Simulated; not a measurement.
# One crystal, many levels of theory: WS2 (2H monolayer)

Wanted: a ladder of band gaps for WS2 (2H monolayer), cheapest first.

Program: an electronic-structure code. Level of theory: density functionals, hybrids and G0W0, plane waves, PAW. Results are calculated unless marked as measured.

**Experimental background.**

- Gap 2.27 eV: quasiparticle gap, capped by bilayer graphene, n=1 energy plus inferred exciton binding energy; reflectance contrast spectroscopy with empirical scaling; 70 K; monolayer (exfoliated monolayer covered with bilayer graphene) on fused silica (“Coulomb engineering of the bandgap and excitons in two-dimensional materials”, 2017, pmc:5418602).

- Gap 2.72 eV: quasiparticle gap from STS in WS2 area away from isolated Mo atoms; STS; 87 K; monolayer on graphite (“Microscopic basis for the band engineering of Mo1−xWxS2-based heterojunction”, 2015, pmc:4595798).

- Gap 2.14 eV: transport (quasiparticle) gap of monolayer from electron and hole threshold voltage difference; ionic liquid gated FET transport; 240 K; monolayer (exfoliated monolayer on SiO2/Si covered by DEME-TFSI ionic liquid) (“Mono- and Bilayer WS2 Light-Emitting Transistors”, 2014, arxiv:1403.7551).

- Gap 1.99 eV: optical (excitonic) direct gap at K from PL maximum, upper end of the range 1.94-1.99 eV across the island; photoluminescence, 488 nm; 300 K; monolayer (large triangular island from sulfurised WO3 film; position dependent) on SiO2/Si (“Extraordinary room-temperature photoluminescence in WS2 monolayers”, 2012, arxiv:1208.1325).

- Gap 2 eV: optical gap from strongest PL peak (620.9 nm); photoluminescence, 532 nm excitation; monolayer on SiO2/Si (“Preparation and Research of Monolayer WS2 FETs Encapsulated by h-BN Material”, 2021, pmc:8464811).

This is a selection; 30 further reports are not listed.

Report form: the programs' logs are mostly left out.

**1. Set-up**

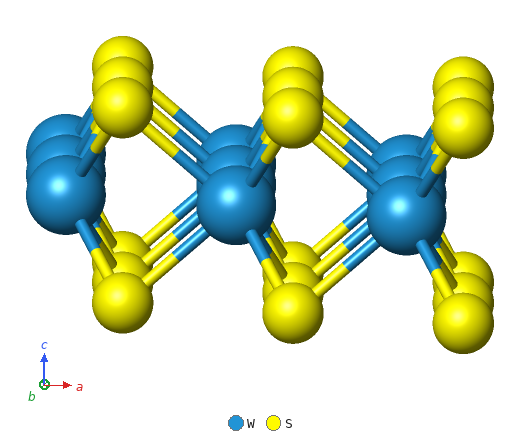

The starting structure, seen nearly edge on (tungsten blue, sulfur yellow). 3×3×1 cells are drawn.

The cell holds 3 atoms: 1 W and 2 S. Its edges and angles: a = 3.159 Å, b = 3.159 Å, c = 29.500 Å, α = 90.0°, β = 90.0°, γ = 120.0°. Vacuum lies along c.

Coordinates:

```cif
data_structure
_symmetry_space_group_name_H-M 'P 1'
_symmetry_Int_Tables_number 1
_cell_length_a 3.1594
_cell_length_b 3.1594
_cell_length_c 29.5000
_cell_angle_alpha 90.000
_cell_angle_beta 90.000
_cell_angle_gamma 120.000
_cell_volume 255.01
loop_
_atom_site_label
_atom_site_type_symbol
_atom_site_fract_x
_atom_site_fract_y
_atom_site_fract_z
_atom_site_occupancy
W1 W 0.33333 0.66667 0.50000 1
S2 S 0.66667 0.33333 0.55343 1
S3 S 0.66667 0.33333 0.44657 1
```

The structure was relaxed with PBE-D3(BJ). At the settings of the band run the largest force is still 0.10 eV/Å. The runs that relaxed it are not among those shown. Spin-orbit coupling is left out unless a step names it. The default PAW set here is soft_2. Its files were made with PBE. The Coulomb interaction is cut off across the vacuum.

**2. PBE on the 9×9×1 mesh**

Levels along a band path, at the cheap level, show where the edges lie and whether the meshes to come will hold them.

This step: DFT, PBE, plane waves, PAW.

Input file input.yaml:

```yaml
crystal:
  lattice:
    - [3.1593966215, 0.0, 0.0]
    - [-1.5796983107, 2.7361177348, 0.0]
    - [0.0, 0.0, 29.5]
  atoms:
    - { symbol: W, position: [0.3333333333, 0.6666666667, 0.5] }
    - { symbol: S, position: [0.6666666667, 0.3333333333, 0.5534272555] }
    - { symbol: S, position: [0.6666666667, 0.3333333333, 0.4465727445] }
  periodic: [true, true, false]
kpoints:
  mp_grid: { grid: [9, 9, 1] }
  band_path:
    path:
      - [0, 0, 0]
      - [0.5, 0, 0]
      - [0.3333333333333, 0.3333333333333, 0]
      - [0, 0, 0]
    npoints: 10
hamiltonian:
  xc: pbe
scf:
  occupations: { method: fermi_dirac, width: 0.02 }
  n_extra_bands: 5
output:
  eigenvalues: true
  forces: true
  stress: true
  write_density: true
  write_potential: true
  elf: true
  volumetric_format: npy
```

Command:

```bash
$ dft run input.yaml --threads 3 --pin off --max-ram 92160MiB --backend cuda --events-out ev --progress --plain --runs-dir out --devices 1 --max-vram 13GiB
```

Elapsed: 4.6 s, on 1 × NVIDIA H100 80GB HBM3 (shared by 6 runs) with 3 threads of AMD EPYC 7R13 (Zen 3), shared host; peak memory 0.98 GiB.

This step gave:

```yaml
filled_bands: 13
gap: 1.920 eV
valence_top_at: K
conduction_bottom_at: K
least_direct_gap: 1.920 eV
cell_height: 29.5 Å
thickness_between_outer_atoms: 3.152 Å
ionisation_potential_top_face: 5.686 eV
electron_affinity_top_face: 3.766 eV
```

The gap is direct, at (0.333, 0.333, 0.000).

**3. PBE+SOC on the 9×9×1 mesh**

The many-body steps leave out spin-orbit coupling, so its effect is taken from a two-component run, with twice the bands.

This step: DFT, PBE with spin-orbit coupling, plane waves, PAW.

input.yaml, the sections that differ from step 2:

```yaml
kpoints:
  mp_grid: { grid: [9, 9, 1] }
  band_path:
    path: [[0.0, 0.0, 0.0], [0.5, 0.0, 0.0], [0.3333333333, 0.3333333333, 0.0]]
    npoints: 1
scf:
  occupations: { method: fixed }
  n_extra_bands: 10
magnetization:
  noncollinear: true
  spin_orbit: true
output:
  eigenvalues: true
  forces: true
  stress: true
# crystal, hamiltonian: as in step 2
```

The job ended after 10 s (1 × NVIDIA H100 80GB HBM3 (shared by 6 runs) with 3 threads; peak memory 1 GiB; 8.9 s of CPU time).

Numbers from this step:

```yaml
gap: 1.661 eV
valence_top_at: K
conduction_bottom_at: K
least_direct_gap: 1.661 eV
cell_height: 29.5 Å
thickness_between_outer_atoms: 3.152 Å
ionisation_potential_top_face: 5.467 eV
electron_affinity_top_face: 3.806 eV
```

The gap stands −0.26 eV against PBE.

**4. HSE06 on the 9×9×1 mesh**

HSE06 mixes in a quarter of exact exchange at short range. Exchange couples all pairs of k points, which makes a full band path dear, so levels are read on the mesh and at chosen points.

This step: DFT, HSE06, plane waves, PAW.

input.yaml: that of step 3 with these lines changed.

```diff
@@ -16,12 +16,7 @@
 hamiltonian:
-  xc: pbe
+  xc: hse06
 scf:
   occupations: { method: fixed }
-  n_extra_bands: 10
-magnetization:
-  noncollinear: true
-  spin_orbit: true
+  n_extra_bands: 5
 output:
   eigenvalues: true
-  forces: true
-  stress: true
```

The job ended after 21 s (1 × NVIDIA H100 80GB HBM3 (shared by 6 runs) with 3 threads; peak memory 1.6 GiB; 21 s of CPU time).

Numbers from this step:

| Quantity | Value |
| --- | --- |
| gap | 2.415 eV |
| valence top at | K |
| conduction bottom at | K |
| least direct gap | 2.415 eV |
| ionisation potential (top face) | 6.091 eV |
| electron affinity (top face) | 3.676 eV |

The gap stands +0.50 eV against PBE.

**5. G0W0@PBE, 9×9×1 mesh, 339 empty bands, screening to 70 eV**

G0W0 replaces the xc potential by the self-energy, built once from these orbitals. Only a window of levels is corrected, while the sums run over the empty bands that the input names.

This step: G0W0 on PBE, plane waves, PAW.

input.yaml: that of step 4 with these lines changed.

```diff
@@ -12,11 +12,12 @@
   mp_grid: { grid: [9, 9, 1] }
-  band_path:
-    path: [[0.0, 0.0, 0.0], [0.5, 0.0, 0.0], [0.3333333333, 0.3333333333, 0.0]]
-    npoints: 1
 hamiltonian:
-  xc: hse06
+  xc: pbe
 scf:
   occupations: { method: fixed }
-  n_extra_bands: 5
-output:
-  eigenvalues: true
+  convergence: { dr2_threshold: 1.0e-10 }
+gw:
+  n_empty_bands: 339
+  ecut_chi: 70.0
+  qp_bands: [v2, c2]
+  qp_kpoints: band_edges
+  screening: { model: contour_deformation }
```

Run time: 31 s. Hardware: 1 × NVIDIA H100 80GB HBM3 (shared by 6 runs) with 3 threads; peak memory 1.7 GiB; 55 s of CPU time.

This step gave:

```yaml
bands_summed: 352
plane_waves_in_the_screening_matrix: 329
g0w0_gap_on_the_mesh: 2.747 eV
k_of_the_valence_top: 0.3333, 0.3333, 0
k_of_the_conduction_bottom: 0.3333, 0.3333, 0
starting_gap_on_the_mesh: 1.920 eV
least_direct_g0w0_gap_on_the_computed_points: 2.747 eV
```

The gap on the mesh goes from 1.92 eV to 2.75 eV, a correction of +0.83 eV. Between the two edge states, bare exchange in place of the xc potential would open the gap by 4.74 eV, and correlation takes back 3.92 eV.

**6. The ladder**

Times are wall times on 1 × NVIDIA H100 80GB HBM3 (shared by 6 runs) with 3 threads of AMD EPYC 7R13 (Zen 3), shared host, good to a factor of about two. G0W0 rows are gaps on the mesh, lowered by the amount that the mesh misses the start's edges, a rough step that assumes the same correction there, and left as they are where G0W0 moved an edge. Each GW time includes its own self-consistent start, and the row with a band path holds that path's cost.

```tsv
level	mesh	empty bands, cutoff	gap (eV)	least direct gap (eV)	time
PBE	9×9×1	-	1.92	1.92	4.6 s
PBE+SOC	9×9×1	-	1.66	1.66	10 s
HSE06	9×9×1	-	2.42	2.42	21 s
G0W0@PBE	9×9×1	339, 70 eV	2.75	-	31 s
```

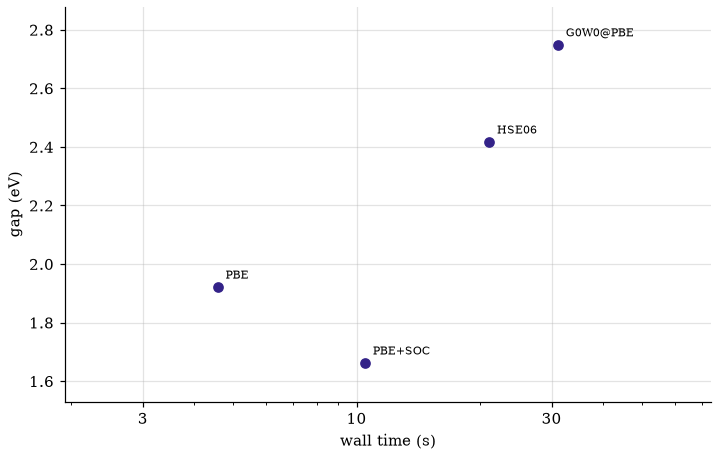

Gap against wall time for each level.

**7. What came out**

```json
{
 "PBE": "1.92 eV",
 "PBE+SOC": "1.66 eV",
 "HSE06": "2.42 eV",
 "G0W0@PBE": "2.75 eV (352 bands)",
 "how G0W0 is read": "gap on the mesh, lowered by the amount that the mesh misses the start's edges, a rough step that assumes the same correction there",
 "known limits": "not at the basis limit; coarse mesh for a sheet; no spin-orbit coupling"
}
```

What this shows: No functional comes within 0.25 eV of G0W0@PBE. Of the functionals, HSE06 lies nearest G0W0@PBE (−0.33 eV). Spin-orbit coupling changes the PBE gap by −0.26 eV; only rows marked SOC hold it. Against experiment, by G0W0@PBE: the gap of 2.75 eV lies +0.48 eV from the measured 2.27 eV (electronic, 70 K, on fused silica, 2017); the gap of 2.75 eV lies +0.03 eV from the measured 2.72 eV (electronic, 87 K, on graphite, 2015); the gap of 2.75 eV lies +0.61 eV from the measured 2.14 eV (transport, 240 K, 2014); the direct gap of 2.75 eV lies +0.76 eV from the measured 1.99 eV (exciton, 300 K, on SiO2/Si, 2012); the direct gap of 2.75 eV lies +0.75 eV from the measured 2 eV (exciton, on SiO2/Si, 2021). An exciton line or allowed optical edge lies below the quasiparticle gap by the binding energy; a forbidden edge can push the onset above it. The computed sheet is free-standing; a substrate or cover screens it further and lowers both gap and binding, while the exciton line moves little. The calculation has static nuclei and no excitons; a measured gap holds zero-point and thermal motion, which mostly lowers it. With atoms this heavy the missing spin-orbit coupling can matter too. Bands and cutoff are finite, so the gap is not at the basis limit. The miss can reach some tenths of an eV and take either sign; the mesh is an error of its own. The mesh in the plane is coarse for a sheet; gap and any exciton binding can still move on denser ones.

[Paths, hosts, dates, memory and timing lines, banners, echoed tables and standing remarks are left out of the program output.]

[Logs are printed without paths, hosts, clocks, repeated set-up lines and the standing remarks that a program may print on its own settings, such as how far it seeks lower states.]

[Runs of the session that timed out or met a known fault of the program may be left out.]

[Cells called generated may have been cut or substituted from an entry of the Crystallography Open Database or the Materials Project.]

[Hosts, paths, dates, database ids (printed as entryN), source tags and the programs' standing remarks are cut or masked in the printed files.]
